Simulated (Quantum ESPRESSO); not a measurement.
# BaMn2Sb2: parallel and opposed starts

A self-consistent run ends on one state, which hangs on the start. Several orders of BaMn2Sb2 are started in Quantum ESPRESSO and their energies compared.

Main program and level: Quantum ESPRESSO 7.5; PBE; plane waves with GBRV 1.5 PBE potentials, no spin-orbit coupling.

## 1. Set-up

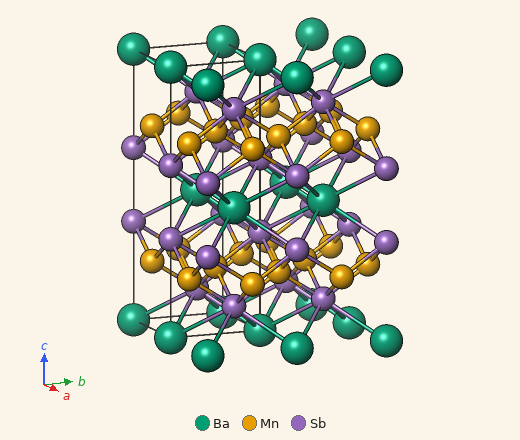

Start, viewed slightly off an axis; barium teal, manganese orange, antimony purple. 2×2×1 cells are drawn. This picture shows the conventional cell, with its axes. Some periodic images of atoms are drawn too.

The cell comes from Materials Project 2023-11-01, a database of computed structures, and need not be the stable phase.

## 2. Start 1: ferro ++

The signs are those of the starting moments on the seeded atoms, the atoms that are given a moment.

ASE passes magmoms on as starting_magnetization. pw.x reads values of 1 or more as Bohr magnetons; where all are smaller, it reads them as fractions of the valence charge.

The input, pw.py:

```python
from ase import Atoms
from ase.calculators.espresso import Espresso, EspressoProfile

atoms = Atoms(['Ba', 'Mn', 'Mn', 'Sb', 'Sb'],
    cell=[[-2.265153, 2.265153, 6.471912],
         [2.265153, -2.265153, 6.471912],
         [2.265153, 2.265153, -6.471912]],
    scaled_positions=[[0.0, 0.0, 0.0],
         [0.75, 0.25, 0.5],
         [0.25, 0.75, 0.5],
         [0.636233, 0.636233, 0.0],
         [0.363767, 0.363767, 0.0]],
    pbc=True,
    magmoms=[0.0, 3.5, 3.5, 0.0, 0.0])
input_data = {
    'control': {'calculation': 'scf', 'prefix': 'pwscf', 'outdir': './tmp', 'disk_io': 'nowf'},
    'system': {'ecutwfc': 40.0, 'ecutrho': 280.0, 'nbnd': 49, 'occupations': 'smearing', 'smearing': 'fd', 'degauss': 0.00999582, 'nspin': 2},
    'electrons': {'conv_thr': 1e-08, 'electron_maxstep': 150, 'mixing_beta': 0.3},
}
atoms.calc = Espresso(
    profile=EspressoProfile(command='mpirun -n 4 pw.x -nk 4', pseudo_dir='pseudo'),
    pseudopotentials={'Sb': 'sb_pbe_v1.4.uspp.F.UPF', 'Mn': 'mn_pbe_v1.5.uspp.F.UPF', 'Ba': 'ba_pbe_v1.uspp.F.UPF'},
    input_data=input_data,
    kpts=(8, 8, 8),
    koffset=(0, 0, 0))
atoms.get_potential_energy()
energy = atoms.calc.results['free_energy']
print(f'free energy: {energy:.6f} eV')
print('site moments (muB):', atoms.get_magnetic_moments().round(3))
```

Run with:

```sh
$ OMP_NUM_THREADS=1 python3 pw.py > pw.log
```

Output:

```text
free energy: -11737.924430 eV
site moments (muB): [ 0.043  3.602  3.602 -0.056 -0.056]

--- espresso.pwo ---
Program PWSCF v.7.5 starts

Warning: card &CELL ignored
Warning: card &FCP ignored
Warning: card &RISM ignored

     Message from routine setup:
     using ibrav=0 with symmetry is DISCOURAGED, use correct ibrav instead

     K-points division:     npool     =       4
     Subspace diagonalization in iterative solution of the eigenvalue problem:

     G-vector sticks info
     --------------------
     sticks:   dense  smooth     PW     G-vecs:    dense   smooth      PW
     Sum        3309    1889    639                70853    30689    6101

     Using Slab Decomposition

     bravais-lattice index     =            0
     lattice parameter (alat)  =      13.6463  a.u.
     unit-cell volume          =     896.3637 (a.u.)^3
     number of atoms/cell      =            5
     number of atomic types    =            3
     number of electrons       =        70.00
     number of Kohn-Sham states=           49
     kinetic-energy cutoff     =      40.0000  Ry
     charge density cutoff     =     280.0000  Ry
     scf convergence threshold =      1.0E-08
     mixing beta               =       0.3000
     number of iterations used =            8  plain     mixing
     Exchange-correlation=  SLA  PW   PBX  PBC
                           (   1   4   3   4   0   0   0)

     celldm(1)=  13.646319  celldm(2)=   0.000000  celldm(3)=   0.000000
     celldm(4)=   0.000000  celldm(5)=   0.000000  celldm(6)=   0.000000

     crystal axes: (cart. coord. in units of alat)
               a(1) = (  -0.313676   0.313676   0.896223 )
               a(2) = (   0.313676  -0.313676   0.896223 )
               a(3) = (   0.313676   0.313676  -0.896223 )

     reciprocal axes: (cart. coord. in units 2 pi/alat)
               b(1) = ( -0.000000  1.594003  0.557897 )
               b(2) = (  1.594003 -0.000000  0.557897 )
               b(3) = (  1.594003  1.594003  0.000000 )

     PseudoPot. # 1 for Ba read from file:
     ba_pbe_v1.uspp.F.UPF
     Pseudo is Ultrasoft + core correction, Zval = 10.0
     Generated by new atomic code, or converted to UPF format
     Using radial grid of  907 points,  7 beta functions with:
                l(1) =   0
                l(2) =   0
                l(3) =   1
                l(4) =   1
                l(5) =   2
                l(6) =   2
                l(7) =   3
     Q(r) pseudized with  6 coefficients,  rinner =    1.700   1.700   1.700
                                                       1.700   1.700   1.700
                                                       1.700

     PseudoPot. # 2 for Mn read from file:
     mn_pbe_v1.5.uspp.F.UPF
     Pseudo is Ultrasoft + core correction, Zval = 15.0
     Generated by new atomic code, or converted to UPF format
     Using radial grid of  859 points,  6 beta functions with:
                l(1) =   0
                l(2) =   0
                l(3) =   1
                l(4) =   1
                l(5) =   2
                l(6) =   2
     Q(r) pseudized with  8 coefficients,  rinner =    0.950   0.950   0.950
                                                       0.950   0.950

     PseudoPot. # 3 for Sb read from file:
     sb_pbe_v1.4.uspp.F.UPF
     Pseudo is Ultrasoft + core correction, Zval = 15.0
     Generated by new atomic code, or converted to UPF format
     Using radial grid of  891 points,  6 beta functions with:
                l(1) =   0
                l(2) =   0
                l(3) =   1
                l(4) =   1
                l(5) =   2
                l(6) =   2
     Q(r) pseudized with  8 coefficients,  rinner =    1.350   1.350   1.350
                                                       1.350   1.350

     atomic species   valence    mass     pseudopotential
     Ba               10.00   137.32700     Ba( 1.00)
     Mn               15.00    54.93804     Mn( 1.00)
     Sb               15.00   121.76000     Sb( 1.00)

     Starting magnetic structure
     atomic species   magnetization
     Ba              0.000
     Mn              0.233
     Sb              0.000

     16 Sym. Ops., with inversion, found

   Cartesian axes

     site n.     atom                  positions (alat units)
         1        Ba     tau(   1) = (   0.0000000   0.0000000   0.0000000  )
         2        Mn     tau(   2) = (  -0.0000000   0.3136757   0.4481113  )
         3        Mn     tau(   3) = (   0.3136757   0.0000000   0.4481113  )
         4        Sb     tau(   4) = (   0.0000000  -0.0000000   1.1404129  )
         5        Sb     tau(   5) = (  -0.0000000   0.0000000   0.6520325  )

     number of k points=    59  Fermi-Dirac smearing, width (Ry)=  0.0100
                       cart. coord. in units 2pi/alat
        k(    1) = (   0.0000000   0.0000000   0.0000000), wk =   0.0019531
        k(    2) = (   0.1992504   0.1992504   0.0000000), wk =   0.0078125
        k(    3) = (   0.3985007   0.3985007   0.0000000), wk =   0.0078125
        k(    4) = (   0.5977511   0.5977511   0.0000000), wk =   0.0078125
        k(    5) = (  -0.7970015  -0.7970015   0.0000000), wk =   0.0039062
        [... 54 further k-points ...]

     Dense  grid:    70853 G-vectors     FFT dimensions: (  75,  75,  75)

     Smooth grid:    30689 G-vectors     FFT dimensions: (  60,  60,  60)

     Check: negative core charge=   -0.000022
     Generating pointlists ...
     new r_m :   0.2089 (alat units)  2.8504 (a.u.) for type    1
     new r_m :   0.1543 (alat units)  2.1060 (a.u.) for type    2
     new r_m :   0.1543 (alat units)  2.1060 (a.u.) for type    3

     Initial potential from superposition of free atoms

     starting charge      66.9848, renormalised to      70.0000

     negative rho (up, down):  5.002E-02 5.003E-02
     Starting wfcs are   57 randomized atomic wfcs

     Self-consistent Calculation

     iteration #  1     ecut=    40.00 Ry     beta= 0.30
     Davidson diagonalization with overlap
     ethr =  1.00E-02,  avg # of iterations =  4.3

     negative rho (up, down):  4.491E-02 4.496E-02

     total energy              =    -856.71981347 Ry
     estimated scf accuracy    <      17.00676924 Ry

     total magnetization       =     3.45 Bohr mag/cell
     absolute magnetization    =     3.75 Bohr mag/cell

     iteration #  2     ecut=    40.00 Ry     beta= 0.30
     Davidson diagonalization with overlap
     ethr =  1.00E-02,  avg # of iterations =  3.5

     negative rho (up, down):  4.436E-02 4.438E-02

     total energy              =    -859.87601442 Ry
     estimated scf accuracy    <      44.96921231 Ry

     total magnetization       =     0.50 Bohr mag/cell
     absolute magnetization    =     0.53 Bohr mag/cell

     iteration #  3     ecut=    40.00 Ry     beta= 0.30
     Davidson diagonalization with overlap
     ethr =  1.00E-02,  avg # of iterations =  2.0

     negative rho (up, down):  4.382E-02 4.387E-02

     total energy              =    -862.66270007 Ry
     estimated scf accuracy    <       0.65941845 Ry

     total magnetization       =     5.66 Bohr mag/cell
     absolute magnetization    =     6.07 Bohr mag/cell

     [... further iterations left out ...]

     iteration # 13     ecut=    40.00 Ry     beta= 0.30
     Davidson diagonalization with overlap
     ethr =  4.53E-09,  avg # of iterations =  2.0

     negative rho (up, down):  4.321E-02 4.389E-02

     total energy              =    -862.72160825 Ry
     estimated scf accuracy    <       0.00000110 Ry

     total magnetization       =     7.63 Bohr mag/cell
     absolute magnetization    =     8.08 Bohr mag/cell

     iteration # 14     ecut=    40.00 Ry     beta= 0.30
     Davidson diagonalization with overlap
     ethr =  1.57E-09,  avg # of iterations =  2.2

     negative rho (up, down):  4.321E-02 4.389E-02

     total energy              =    -862.72160848 Ry
     estimated scf accuracy    <       0.00000008 Ry

     total magnetization       =     7.63 Bohr mag/cell
     absolute magnetization    =     8.08 Bohr mag/cell

     iteration # 15     ecut=    40.00 Ry     beta= 0.30
     Davidson diagonalization with overlap
     ethr =  1.18E-10,  avg # of iterations =  3.4

     negative rho (up, down):  4.321E-02 4.389E-02

     total energy              =    -862.72160855 Ry
     estimated scf accuracy    <       0.00000005 Ry

     total magnetization       =     7.63 Bohr mag/cell
     absolute magnetization    =     8.08 Bohr mag/cell

     iteration # 16     ecut=    40.00 Ry     beta= 0.30
     Davidson diagonalization with overlap
     ethr =  7.05E-11,  avg # of iterations =  2.3

     negative rho (up, down):  4.321E-02 4.389E-02

     Magnetic moment per site  (integrated on atomic sphere of radius R)
     atom   1 (R=0.209)  charge=  8.1964  magn=  0.0426
     atom   2 (R=0.154)  charge= 13.5103  magn=  3.6015
     atom   3 (R=0.154)  charge= 13.5103  magn=  3.6015
     atom   4 (R=0.154)  charge= 12.2915  magn= -0.0564
     atom   5 (R=0.154)  charge= 12.2915  magn= -0.0564

     End of self-consistent calculation

     Number of k-points >= 100: set verbosity='high' to print the bands.

     the Fermi energy is    10.8122 ev

!    total energy              =    -862.72160856 Ry
     estimated scf accuracy    <          5.4E-09 Ry
     smearing contrib. (-TS)   =      -0.01899925 Ry
     internal energy E=F+TS    =    -862.70260931 Ry

     The total energy is F=E-TS. E is the sum of the following terms:
     one-electron contribution =    -527.90374873 Ry
     hartree contribution      =     294.93693569 Ry
     xc contribution           =    -169.29920601 Ry
     ewald contribution        =    -460.43659025 Ry

     total magnetization       =     7.63 Bohr mag/cell
     absolute magnetization    =     8.08 Bohr mag/cell

     convergence has been achieved in  16 iterations

=------------------------------------------------------------------------------=
   JOB DONE.
=------------------------------------------------------------------------------=
```

Elapsed: 5.3 min, on 4 MPI ranks of AMD EPYC 7R43, shared host; peak memory 1.4 GiB; 21 min of CPU time.

Spin moment in the atom's sphere by atom:

| atom | spin moment in the atom's sphere (μB) |
| --- | --- |
| Ba1 | 0.04 |
| Mn2 | 3.60 |
| Mn3 | 3.60 |
| Sb4 | -0.06 |
| Sb5 | -0.06 |

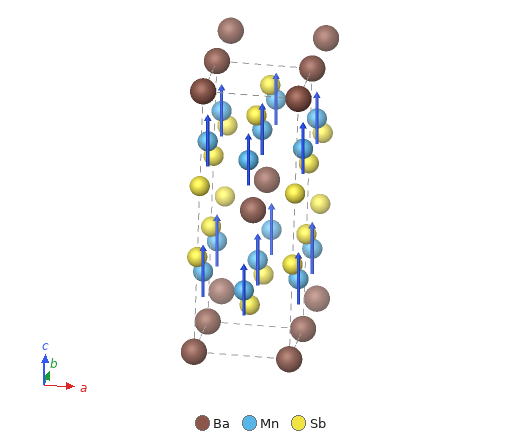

Spin moment in the atom's sphere as arrows, the longest 3.60 μB. Up and down stand for the sign. Arrows give size and sign along the axis of quantisation, drawn up and down the page. 1×2×1 conventional cells are drawn. Some periodic images of atoms are drawn too.

Read from the output:

| Item | Value |
| --- | --- |
| smearing term TS | 0.2585 eV |
| magnetization | 7.626 μB |
| absolute magnetization | 8.076 μB |
| final state | ferromagnetic |

## 3. Run 2 (antiferro +−)

Changes to pw.py since step 2:

```diff
@@ -13,6 +13,6 @@
     pbc=True,
-    magmoms=[0.0, 3.5, 3.5, 0.0, 0.0])
+    magmoms=[0.0, 3.5, -3.5, 0.0, 0.0])
 input_data = {
     'control': {'calculation': 'scf', 'prefix': 'pwscf', 'outdir': './tmp', 'disk_io': 'nowf'},
-    'system': {'ecutwfc': 40.0, 'ecutrho': 280.0, 'nbnd': 49, 'occupations': 'smearing', 'smearing': 'fd', 'degauss': 0.00999582, 'nspin': 2},
+    'system': {'ecutwfc': 40.0, 'ecutrho': 280.0, 'nbnd': 45, 'occupations': 'smearing', 'smearing': 'fd', 'degauss': 0.00999582, 'nspin': 2},
     'electrons': {'conv_thr': 1e-08, 'electron_maxstep': 150, 'mixing_beta': 0.3},
```

Run with:

```sh
$ OMP_NUM_THREADS=1 python3 pw.py > pw.log
```

Output:

```text
[banner, memory and clock lines left out]
free energy: -11738.318276 eV
site moments (muB): [-0.     3.67  -3.669 -0.    -0.   ]

--- espresso.pwo ---
Program PWSCF v.7.5 starts

Warning: card &CELL ignored
Warning: card &FCP ignored
Warning: card &RISM ignored

     Message from routine setup:
     using ibrav=0 with symmetry is DISCOURAGED, use correct ibrav instead

     bravais-lattice index     =            0
     lattice parameter (alat)  =      13.6463  a.u.
     unit-cell volume          =     896.3637 (a.u.)^3
     number of atoms/cell      =            5
     number of atomic types    =            4
     number of electrons       =        70.00
     number of Kohn-Sham states=           45
     kinetic-energy cutoff     =      40.0000  Ry
     charge density cutoff     =     280.0000  Ry
     scf convergence threshold =      1.0E-08
     mixing beta               =       0.3000
     number of iterations used =            8  plain     mixing
     Exchange-correlation=  SLA  PW   PBX  PBC
                           (   1   4   3   4   0   0   0)

     celldm(1)=  13.646319  celldm(2)=   0.000000  celldm(3)=   0.000000
     celldm(4)=   0.000000  celldm(5)=   0.000000  celldm(6)=   0.000000

     crystal axes: (cart. coord. in units of alat)
               a(1) = (  -0.313676   0.313676   0.896223 )
               a(2) = (   0.313676  -0.313676   0.896223 )
               a(3) = (   0.313676   0.313676  -0.896223 )

     reciprocal axes: (cart. coord. in units 2 pi/alat)
               b(1) = ( -0.000000  1.594003  0.557897 )
               b(2) = (  1.594003 -0.000000  0.557897 )
               b(3) = (  1.594003  1.594003  0.000000 )

     PseudoPot. # 1 for Ba read from file:
     ba_pbe_v1.uspp.F.UPF
     Pseudo is Ultrasoft + core correction, Zval = 10.0

     PseudoPot. # 2 for Mn read from file:
     mn_pbe_v1.5.uspp.F.UPF
     Pseudo is Ultrasoft + core correction, Zval = 15.0

     PseudoPot. # 3 for Mn read from file:
     mn_pbe_v1.5.uspp.F.UPF
     Pseudo is Ultrasoft + core correction, Zval = 15.0

     PseudoPot. # 4 for Sb read from file:
     sb_pbe_v1.4.uspp.F.UPF
     Pseudo is Ultrasoft + core correction, Zval = 15.0

     atomic species   valence    mass     pseudopotential
     Ba               10.00   137.32700     Ba( 1.00)
     Mn               15.00    54.93804     Mn( 1.00)
     Mn1              15.00    54.93804     Mn( 1.00)
     Sb               15.00   121.76000     Sb( 1.00)

     Starting magnetic structure
     atomic species   magnetization
     Ba              0.000
     Mn              0.233
     Mn1            -0.233
     Sb              0.000

      8 Sym. Ops. (no inversion) found

   Cartesian axes

     site n.     atom                  positions (alat units)
         1        Ba     tau(   1) = (   0.0000000   0.0000000   0.0000000  )
         2        Mn     tau(   2) = (  -0.0000000   0.3136757   0.4481113  )
         3        Mn1    tau(   3) = (   0.3136757   0.0000000   0.4481113  )
         4        Sb     tau(   4) = (   0.0000000  -0.0000000   1.1404129  )
         5        Sb     tau(   5) = (  -0.0000000   0.0000000   0.6520325  )

     number of k points=    59  Fermi-Dirac smearing, width (Ry)=  0.0100
                       cart. coord. in units 2pi/alat
        k(    1) = (   0.0000000   0.0000000   0.0000000), wk =   0.0019531
        k(    2) = (   0.1992504   0.1992504   0.0000000), wk =   0.0078125
        k(    3) = (   0.3985007   0.3985007   0.0000000), wk =   0.0078125
        k(    4) = (   0.5977511   0.5977511   0.0000000), wk =   0.0078125
        k(    5) = (  -0.7970015  -0.7970015   0.0000000), wk =   0.0039062
        [... 54 further k-points ...]

     Dense  grid:    70853 G-vectors     FFT dimensions: (  75,  75,  75)

     Smooth grid:    30689 G-vectors     FFT dimensions: (  60,  60,  60)

     Check: negative core charge=   -0.000022
     Generating pointlists ...
     new r_m :   0.2089 (alat units)  2.8504 (a.u.) for type    1
     new r_m :   0.1543 (alat units)  2.1060 (a.u.) for type    2
     new r_m :   0.1543 (alat units)  2.1060 (a.u.) for type    3
     new r_m :   0.1543 (alat units)  2.1060 (a.u.) for type    4

     Initial potential from superposition of free atoms

     starting charge      66.9848, renormalised to      70.0000

     negative rho (up, down):  5.003E-02 5.003E-02
     Starting wfcs are   57 randomized atomic wfcs

     Self-consistent Calculation

     iteration #  1     ecut=    40.00 Ry     beta= 0.30
     Davidson diagonalization with overlap
     ethr =  1.00E-02,  avg # of iterations =  3.7

     negative rho (up, down):  4.505E-02 4.505E-02

     total energy              =    -856.97420424 Ry
     estimated scf accuracy    <      16.49694070 Ry

     total magnetization       =     0.00 Bohr mag/cell
     absolute magnetization    =     4.20 Bohr mag/cell

     iteration #  2     ecut=    40.00 Ry     beta= 0.30
     Davidson diagonalization with overlap
     ethr =  1.00E-02,  avg # of iterations =  4.6

     negative rho (up, down):  4.449E-02 4.449E-02

     total energy              =    -859.82524277 Ry
     estimated scf accuracy    <      44.26762926 Ry

     total magnetization       =     0.00 Bohr mag/cell
     absolute magnetization    =     0.53 Bohr mag/cell

     [... further iterations left out ...]

     iteration # 16     ecut=    40.00 Ry     beta= 0.30
     Davidson diagonalization with overlap
     ethr =  2.18E-10,  avg # of iterations =  4.0

     negative rho (up, down):  4.363E-02 4.363E-02

     total energy              =    -862.75055574 Ry
     estimated scf accuracy    <       0.00000001 Ry

     total magnetization       =     0.00 Bohr mag/cell
     absolute magnetization    =     8.22 Bohr mag/cell

     iteration # 17     ecut=    40.00 Ry     beta= 0.30
     Davidson diagonalization with overlap
     ethr =  1.45E-11,  avg # of iterations =  3.5

     negative rho (up, down):  4.363E-02 4.363E-02

     Magnetic moment per site  (integrated on atomic sphere of radius R)
     atom   1 (R=0.209)  charge=  8.1806  magn= -0.0000
     atom   2 (R=0.154)  charge= 13.5005  magn=  3.6695
     atom   3 (R=0.154)  charge= 13.5005  magn= -3.6694
     atom   4 (R=0.154)  charge= 12.3072  magn= -0.0000
     atom   5 (R=0.154)  charge= 12.3072  magn= -0.0000

     End of self-consistent calculation

     Number of k-points >= 100: set verbosity='high' to print the bands.

     the Fermi energy is    10.8607 ev

!    total energy              =    -862.75055575 Ry
     estimated scf accuracy    <          1.4E-09 Ry
     smearing contrib. (-TS)   =      -0.00777074 Ry
     internal energy E=F+TS    =    -862.74278501 Ry

     The total energy is F=E-TS. E is the sum of the following terms:
     one-electron contribution =    -527.95026340 Ry
     hartree contribution      =     294.95780566 Ry
     xc contribution           =    -169.31373702 Ry
     ewald contribution        =    -460.43659025 Ry

     total magnetization       =     0.00 Bohr mag/cell
     absolute magnetization    =     8.22 Bohr mag/cell

     convergence has been achieved in  17 iterations
```

Elapsed: 5.2 min, on 4 MPI ranks; peak memory 1.4 GiB; 21 min of CPU time.

Spin moment in the atom's sphere by atom:

| atom | spin moment in the atom's sphere (μB) |
| --- | --- |
| Ba1 | 0.00 |
| Mn2 | 3.67 |
| Mn3 | -3.67 |
| Sb4 | 0.00 |
| Sb5 | 0.00 |

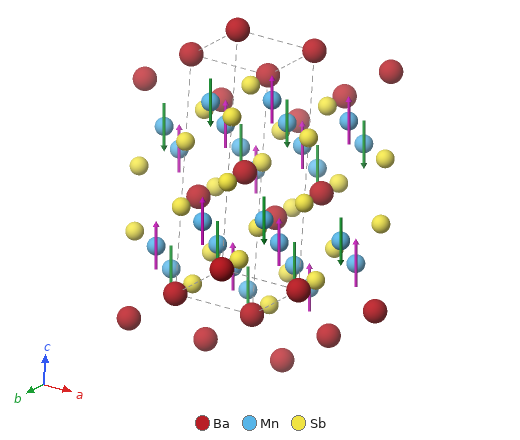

Spin moment in the atom's sphere as arrows, the longest 3.67 μB. Up and down stand for the sign. Arrows give size and sign along the axis of quantisation, drawn up and down the page. The two directions have two colours. 2×2×1 conventional cells are drawn. Some periodic images of atoms are drawn too.

Read from the output:

```
smearing term TS       : 0.1057 eV
magnetization          : 0 μB
absolute magnetization : 8.225 μB
final state            : antiferromagnetic
```

(Part 1 of 2 ends here.)

[Logs and program files are shortened in this print: banners, set-up blocks, solver, clock and traceback lines can be left out without a mark of their own.]

[Logs are printed without paths, hosts, clocks, repeated set-up lines and the standing remarks that a program may print on its own settings, such as how far it seeks lower states.]

[Hosts, paths, dates, database ids (printed as entryN), source tags and the programs' standing remarks are cut or masked in the printed files.]

[Where a cell is said to come from a database of computed structures, the database is the Materials Project.]
